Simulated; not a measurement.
# NH3+ (doublet): one geometry, many settings at distance N1–H2 = 1.221 Å

Aim: run NH3+ (doublet) at one geometry under a spread of methods and options, and see what each costs and gives.

Method: the settings change from run to run; program: unnamed code, Gaussian basis.

14 further runs of the same task are left out: 8 that didn't finish, 6 set aside as unsound or not needed.

## (1) What is computed

The geometry derives from a PBE0/def2-TZVP stationary point (not a proven minimum). One bond is set to the value named and the two fragments are kept rigid.

4 atoms, charge 1, spin multiplicity 2.

Atoms are counted from 1 here; the program's logs count them from 0.

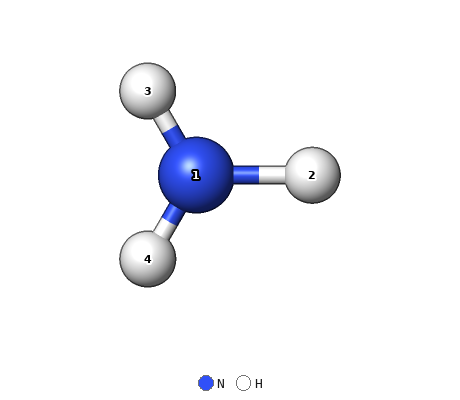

The structure; nitrogen blue, hydrogen white; atoms are numbered from 1 in the order of the file.

## (2) HF/def2-mTZVP

in.yaml reads:

```yaml
crystal:
  periodic: [false, false, false]
  atoms:
    - {symbol: N, position_ang: [-0.011652, -0.000156, 0.000001]}
    - {symbol: H, position_ang: [1.209238, 0.016242, -0.000083]}
    - {symbol: H, position_ang: [-0.535574, 0.879790, -0.002761]}
    - {symbol: H, position_ang: [-0.511750, -0.893857, 0.002833]}
basis:
  gaussian: {orbitals: def2-mTZVP, fitting: {mean_field: def2-universal-jkfit}}
total_charge: 1
magnetization: {spin_polarized: true, initial_magnetization: 1}
hamiltonian: {xc: hf}
accuracy: high
output: {forces: true, orbitals: {seedname: orbitals}}
```

The run is started by

```bash
$ dft run in.yaml --threads 1 --pin off --events-out ev --progress --plain --max-ram 2393MiB
```

The program printed:

```text
Functional definition: HF
  name "HF"
  cite "Fock, Z. Phys. 61, 126 (1930) doi:10.1007/BF01340294"
  parent pbe
  exchange = exact_x
  correlation = 0
131 factors; integrals over basis functions are off by at most 5.2e-1 eV
mean field evaluation 1: about -1517.9136 eV, gradient 2.5e1 eV
mean field evaluation 2: about -1519.8914 eV, gradient 1.0e1 eV
mean field evaluation 4: about -1520.2796 eV, gradient 5.2e-1 eV
mean field evaluation 8: about -1520.2859 eV, gradient 4.1e-8 eV
mean field -1520.28589461 eV, -55.8694761400 hartree, gradient 4.1e-8 eV, S^2 0.767325; 0 other end points of the search recorded, 0 dependent functions left out
the calculation of the forces begins
reference -1520.28589461 eV, -55.8694761400 hartree; 5, 4 occupied and 23, 24 virtual orbitals, 131 factors
Total energy: -1520.28589461 eV, -55.8694761400 hartree
Atom 0 at    -0.011652    -0.000156     0.000001 Å, force     4.687265     0.062958    -0.000322 eV/Å
Atom 1 at     1.209238     0.016242    -0.000083 Å, force    -5.313689    -0.071372     0.000365 eV/Å
Atom 2 at    -0.535574     0.879790    -0.002761 Å, force     0.319268    -0.446630     0.001400 eV/Å
Atom 3 at    -0.511750    -0.893857     0.002833 Å, force     0.307157     0.455043    -0.001443 eV/Å
Dipole moment:     0.080323     0.001079    -0.000006 e Å
```

It took 0.09 s on 1 thread of Arm Neoverse V1, shared host.

From the report: ⟨S²⟩ of the determinant 0.767 (pure doublet: 0.75).

## (3) CCSD on UHF/cc-pVDZ

in.yaml: that of step 2 with these lines changed.

```diff
@@ -8,7 +8,6 @@
 basis:
-  gaussian: {orbitals: def2-mTZVP, fitting: {mean_field: def2-universal-jkfit}}
+  gaussian: {orbitals: cc-pVDZ}
 total_charge: 1
 magnetization: {spin_polarized: true, initial_magnetization: 1}
-hamiltonian: {xc: hf}
-accuracy: high
-output: {forces: true, orbitals: {seedname: orbitals}}
+correlation: {method: ccsd, electrons: outside_noble_gas}
+scf: {lower_state_search: off}
```

Same command.

The program printed, cut to the lines that bear on the results:

```text
Functional definition: HF
  name "HF"
  cite "Fock, Z. Phys. 61, 126 (1930) doi:10.1007/BF01340294"
  parent pbe
[...]
266 factors; integrals over basis functions are off by at most 1.4e-3 eV
[...]
mean field -1520.07268209 eV, -55.8616407246 hartree, gradient 2.4e-6 eV, S^2 0.765779; 0 other end points of the search recorded, 0 dependent functions left out
1 core orbitals not correlated: weight in the atoms' cores, before any rotation towards them, 1.000 or more for the frozen orbitals, at most 0.000 for the correlated occupied ones
reference -1520.07268209 eV, -55.8616407246 hartree; 4, 3 occupied and 24, 25 virtual orbitals, 266 factors
second order -3.95408720 eV of doubles, -0.00000000 eV of singles
cycle   1  -4.37171570 eV  change   -4.2e-1 eV  update   3.8e-2
[...]
cycle  10  -4.54652006 eV  change    6.4e-7 eV  update   2.6e-6
Total energy: -1524.61920216 eV, -56.0287222553 hartree
Checks for a lower state left out: stability, starts, cluster_reference, orbital_swaps, neighbouring_geometries, increment
```

Run time: 0.27 s. Hardware: 1 thread of Arm Neoverse V1, shared host.

From the report: ⟨S²⟩ of the determinant 0.766 (pure doublet: 0.75); correlation -4.5465 eV; T1 0.009; largest double amplitude 0.04.

## (4) CCSDT/6-31G

in.yaml reads:

```yaml
crystal:
  periodic: [false, false, false]
  atoms:
    - {symbol: N, position_ang: [-0.011652, -0.000156, 0.000001]}
    - {symbol: H, position_ang: [1.209238, 0.016242, -0.000083]}
    - {symbol: H, position_ang: [-0.535574, 0.879790, -0.002761]}
    - {symbol: H, position_ang: [-0.511750, -0.893857, 0.002833]}
basis:
  gaussian: {orbitals: 6-31G, point_charges: [{charge: 1.00, position_ang: [3.827, 0.971, 0.135]}]}
total_charge: 1
magnetization: {spin_polarized: false, initial_magnetization: 1}
hamiltonian: {xc: {name: B3LYP}}
correlation: {method: ccsdt, electrons: all}
output: {forces: true}
```

The command is unchanged.

The program printed, cut to the lines that bear on the results:

```text
Functional definition: B3LYP
  name "B3LYP"
  cite "Stephens, Devlin, Chabalowski & Frisch, J. Phys. Chem. 98, 11623 (1994) doi:10.1021/j100096a001"
  cite "Becke, Phys. Rev. A 38, 3098 (1988) doi:10.1103/PhysRevA.38.3098"
  cite "Lee, Yang & Parr, Phys. Rev. B 37, 785 (1988) doi:10.1103/PhysRevB.37.785"
  cite "Vosko, Wilk & Nusair, Can. J. Phys. 58, 1200 (1980) doi:10.1139/p80-159"
[...]
339 factors; integrals over basis functions are off by at most 1.0e-7 eV
[...]
mean field -1524.21515182 eV, -56.0138736794 hartree, gradient 5.1e-6 eV, S^2 0.750000; 0 other end points of the search recorded, 0 dependent functions left out
[...]
reference -1515.26464880 eV, -55.6849487600 hartree; 5, 4 occupied and 10, 11 virtual orbitals, 339 factors
second order -2.60436369 eV of doubles, -0.10037564 eV of singles
cycle   1  -3.00610611 eV  change   -3.0e-1 eV  update   4.3e-2
[...]
cycle  14  -3.22847962 eV  change    2.4e-7 eV  update   7.9e-8
[...]
Total energy: -1518.49312842 eV, -55.8035931979 hartree
Atom 0 at    -0.011652    -0.000156     0.000001 Å, force     4.367888     0.123046     0.005085 eV/Å
Atom 1 at     1.209238     0.016242    -0.000083 Å, force    -5.105680    -0.319232    -0.034185 eV/Å
Atom 2 at    -0.535574     0.879790    -0.002761 Å, force    -0.177516     0.408283    -0.010038 eV/Å
Atom 3 at    -0.511750    -0.893857     0.002833 Å, force    -0.096706    -0.517924    -0.005418 eV/Å
Dipole moment:    -0.039514    -0.011548    -0.000814 e Å
```

Wall time 2.4 s (1 thread of Arm Neoverse V1, shared host).

From the report: correlation -3.2285 eV; T1 0.015; largest double amplitude 0.07. The orbitals are Kohn-Sham ones, so correlation energy and T1 don't compare with those on Hartree-Fock orbitals.

## (5) CCSDT(Q) on ROHF/6-31G*

in.yaml: that of step 4 with these lines changed.

```diff
@@ -8,7 +8,6 @@
 basis:
-  gaussian: {orbitals: 6-31G, point_charges: [{charge: 1.00, position_ang: [3.827, 0.971, 0.135]}]}
+  gaussian: {orbitals: "6-31G*"}
 total_charge: 1
 magnetization: {spin_polarized: false, initial_magnetization: 1}
-hamiltonian: {xc: {name: B3LYP}}
-correlation: {method: ccsdt, electrons: all}
+correlation: {method: ccsdt_q, electrons: outside_noble_gas}
 output: {forces: true}
```

Same command.

The program printed, cut to the lines that bear on the results:

```text
Functional definition: HF
  name "HF"
  cite "Fock, Z. Phys. 61, 126 (1930) doi:10.1007/BF01340294"
  parent pbe
[...]
381 factors; integrals over basis functions are off by at most 1.7e-7 eV
[...]
mean field -1519.54764090 eV, -55.8423458166 hartree, gradient 1.2e-6 eV, S^2 0.750000; 0 other end points of the search recorded, 0 dependent functions left out
1 core orbitals not correlated: weight in the atoms' cores, before any rotation towards them, 1.000 or more for the frozen orbitals, at most 0.000 for the correlated occupied ones
reference -1519.54764090 eV, -55.8423458166 hartree; 4, 3 occupied and 16, 17 virtual orbitals, 381 factors
second order -3.74435124 eV of doubles, -0.08451461 eV of singles
cycle   1  -4.22915434 eV  change   -4.0e-1 eV  update   4.2e-2
[...]
cycle  14  -4.46083048 eV  change    1.1e-7 eV  update   9.5e-8
perturbative correction -0.00655174 eV, -0.0002407718 hartree
[...]
Total energy: -1524.01502311 eV, -56.0065190850 hartree
Atom 0 at    -0.011652    -0.000156     0.000001 Å, force     4.627071     0.062150    -0.000318 eV/Å
Atom 1 at     1.209238     0.016242    -0.000083 Å, force    -4.496951    -0.060402     0.000309 eV/Å
Atom 2 at    -0.535574     0.879790    -0.002761 Å, force    -0.068781     0.276136    -0.000869 eV/Å
Atom 3 at    -0.511750    -0.893857     0.002833 Å, force    -0.061339    -0.277884     0.000878 eV/Å
Dipole moment:     0.072813     0.000978    -0.000005 e Å
```

It took 9.5 s on 1 thread of Arm Neoverse V1, shared host.

From the report: correlation -4.4674 eV; T1 0.016; largest double amplitude 0.05.

## (6) CCSDT(Q)/B/def2-SVP

in.yaml: that of step 5 with these lines changed.

```diff
@@ -8,6 +8,7 @@
 basis:
-  gaussian: {orbitals: "6-31G*"}
+  gaussian: {orbitals: def2-SVP}
 total_charge: 1
-magnetization: {spin_polarized: false, initial_magnetization: 1}
-correlation: {method: ccsdt_q, electrons: outside_noble_gas}
+magnetization: {spin_polarized: true, initial_magnetization: 1}
+hamiltonian: {xc: {name: PBE}}
+correlation: {method: ccsdt_q_b, electrons: outside_noble_gas, diis_vectors: 4}
 output: {forces: true}
```

The command is unchanged.

The program printed, cut to the lines that bear on the results:

```text
Functional definition: PBE
  name "PBE"
  cite "Perdew, Burke & Ernzerhof, Phys. Rev. Lett. 77, 3865 (1996) doi:10.1103/PhysRevLett.77.3865"
  parent pbe
[...]
527 factors; integrals over basis functions are off by at most 2.3e-7 eV
[...]
mean field -1525.28336315 eV, -56.0531297216 hartree, gradient 8.7e-7 eV, S^2 0.754019; 0 other end points of the search recorded, 0 dependent functions left out
1 core orbitals not correlated: weight in the atoms' cores, before any rotation towards them, 1.000 or more for the frozen orbitals, at most 0.000 for the correlated occupied ones
reference -1518.62693023 eV, -55.8085103236 hartree; 4, 3 occupied and 24, 25 virtual orbitals, 527 factors
second order -4.07879774 eV of doubles, -0.10752501 eV of singles
cycle   1  -4.53930825 eV  change   -3.5e-1 eV  update   3.9e-2
[...]
cycle  15  -4.77377769 eV  change   -4.6e-7 eV  update   2.9e-7
perturbative correction -0.00563746 eV, -0.0002071729 hartree
[...]
Total energy: -1523.40634538 eV, -55.9841505908 hartree
Atom 0 at    -0.011652    -0.000156     0.000001 Å, force     4.855835     0.065222    -0.000333 eV/Å
Atom 1 at     1.209238     0.016242    -0.000083 Å, force    -4.554133    -0.061170     0.000313 eV/Å
Atom 2 at    -0.535574     0.879790    -0.002761 Å, force    -0.156028     0.383369    -0.001205 eV/Å
Atom 3 at    -0.511750    -0.893857     0.002833 Å, force    -0.145675    -0.387421     0.001226 eV/Å
Dipole moment:     0.077952     0.001047    -0.000005 e Å
```

It took 24 s on 1 thread of Arm Neoverse V1, shared host; peak memory 0.39 GiB.

From the report: ⟨S²⟩ of the determinant 0.754 (pure doublet: 0.75); correlation -4.7794 eV; T1 0.008; largest double amplitude 0.04. The orbitals are Kohn-Sham ones, so correlation energy and T1 don't compare with those on Hartree-Fock orbitals.

## (7) The runs in one table

| level | correlated | functions | energy (eV) | time |
| --- | --- | --- | --- | --- |
| HF/def2-mTZVP |  | 28 | -1520.2859 | 0.09 s |
| CCSD on UHF/cc-pVDZ | outside noble gas | 29 | -1524.6192 | 0.27 s |
| CCSDT/6-31G (beside a point charge, on B3LYP orbitals) | all | 15 | -1518.4931 | 2.4 s |
| CCSDT(Q) on ROHF/6-31G* | outside noble gas | 21 | -1524.0150 | 9.5 s |
| CCSDT(Q)/B/def2-SVP (on PBE orbitals) | outside noble gas | 29 | -1523.4063 | 24 s |

## (8) Results

| quantity | value |
| --- | --- |
| runs | 5 |
| quickest | HF/def2-mTZVP, 0.09 s |
| slowest | CCSDT(Q)/B/def2-SVP (on PBE orbitals), 24 s |

What this shows: Total energies in different bases, with other cores or another treatment of relativity can't be set against each other. CCSDT(Q)/B/def2-SVP (on PBE orbitals) took 261 times as long as HF/def2-mTZVP; the jobs differ in more than the method.
